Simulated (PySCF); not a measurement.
# CH5N (methylamine): wB97X/aug-cc-pVDZ

What is the vertical electron affinity of CH5N (methylamine) at wB97X/aug-cc-pVDZ? Input form: a Python script.

Program for the calculation: PySCF 2.14.0.

2 further runs of the same task are left out: 2 set aside as unsound or not needed. Runs told in other sessions of the task aren't counted.

**Experimental background.**

NIST CCCBDB quotes, for the gas: dipole moment 1.31 D.

The results are compared with them further down.

## Step 1: The system as given

The species is CH5N (7 atoms), meant as a singlet with charge 0. SMILES: `CN`. The coordinates come from a PBE0-D4/def2-TZVP relaxation.

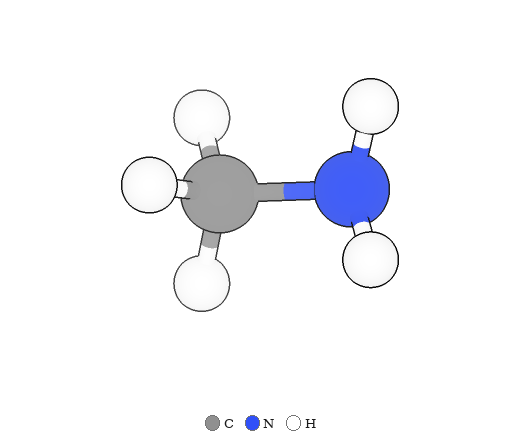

Viewed from a chosen angle; carbon grey, nitrogen blue, hydrogen white.

## Step 2: The energy at wB97X/aug-cc-pVDZ

calc.py

```python
from pyscf import gto, dft

mol = gto.Mole()
mol.atom = [
    ('C', (-0.473800, -0.138400, -0.281500)),
    ('N', (0.801600, 0.390900, 0.170500)),
    ('H', (-0.984400, -0.806400, 0.427500)),
    ('H', (-0.327200, -0.690700, -1.212500)),
    ('H', (-1.150500, 0.689300, -0.505500)),
    ('H', (1.448000, -0.360600, 0.373500)),
    ('H', (0.686300, 0.915800, 1.027900)),
]
mol.basis = 'aug-cc-pvdz'
mol.max_memory = 1860
mol.spin = 0
mol.verbose = 3
mol.build()

myscf = dft.RKS(mol, xc='wb97x')
myscf.grids.level = 5
myscf.conv_tol = 1e-10
myscf.kernel()
if not myscf.converged:
    myscf = myscf.newton().run(myscf.mo_coeff, myscf.mo_occ)

etot = myscf.e_tot
print('E(%s) = %.9f' % ('WB97X', etot))
```

Run with:

```
$ OMP_NUM_THREADS=1 python calc.py
```

What it wrote:

```text
converged SCF energy = -95.8429129339165
E(WB97X) = -95.842912934
```

Wall time 18 s (1 thread of Arm Neoverse V1, shared host); peak memory 0.43 GiB.

## Step 3: The doublet anion at the same level

input.xyz

```xyz
7

C     -0.473800    -0.138400    -0.281500
N      0.801600     0.390900     0.170500
H     -0.984400    -0.806400     0.427500
H     -0.327200    -0.690700    -1.212500
H     -1.150500     0.689300    -0.505500
H      1.448000    -0.360600     0.373500
H      0.686300     0.915800     1.027900
```

calc.py

```python
from pyscf import gto, dft

mol = gto.M(
    atom='input.xyz',
    basis='aug-cc-pvdz',
    charge=-1,
    verbose=3,
    max_memory=1860,
    spin=1,
)

mf = dft.UKS(mol, xc='wb97x')
mf.conv_tol = 1e-10
mf.grids.level = 5
mf.kernel()
if not mf.converged:
    mf = mf.newton().run(mf.mo_coeff, mf.mo_occ)

e_final = mf.e_tot
print(f'total energy: {e_final:.8f} hartree')
```

Run with:

```
$ OMP_NUM_THREADS=1 python calc.py
```

What it wrote:

```text
converged SCF energy = -95.8101745049094  <S^2> = 0.75054138  2S+1 = 2.0005413
total energy: -95.81017450 hartree
```

Wall time 56 s (1 thread of Arm Neoverse V1, shared host); peak memory 0.45 GiB.

## Step 4: Outcome

Level: wB97X/aug-cc-pVDZ.

| quantity | value |
| --- | --- |
| singlet CH5N: total energy | -95.84291 Eh |
| singlet CH5N: dipole moment | 1.35 D |
| singlet CH5N: HOMO energy | -9.36 eV |
| singlet CH5N: LUMO energy | 1.18 eV |
| singlet CH5N: HOMO–LUMO gap | 10.54 eV |
| doublet anion: total energy | -95.81017 Eh |
| doublet anion: HOMO energy (highest over α and β) | 0.82 eV |
| doublet anion: LUMO energy (lowest over α and β) | 3.59 eV |
| doublet anion: ⟨S²⟩ | 0.751 |
| vertical electron affinity (to the doublet anion) | -0.891 eV |

**Reading.** The anion lies 0.89 eV (86.0 kJ/mol) above the neutral: the electron isn't bound at this level, and such a value depends on the basis. At wB97X/aug-cc-pVDZ: The measured dipole moment is 1.31 D (NIST CCCBDB); the computed value is 0.04 D (2.9 %) too high. Mulliken charges (doublet anion) run from -1.32 on H3 to +3.20 on C1; in a basis this large or diffuse they mean little. The HOMO (doublet anion) lies at positive energy, 0.82 eV, from the functional's self-interaction, a short basis or an electron that isn't bound; only total energies against the neutral tell.
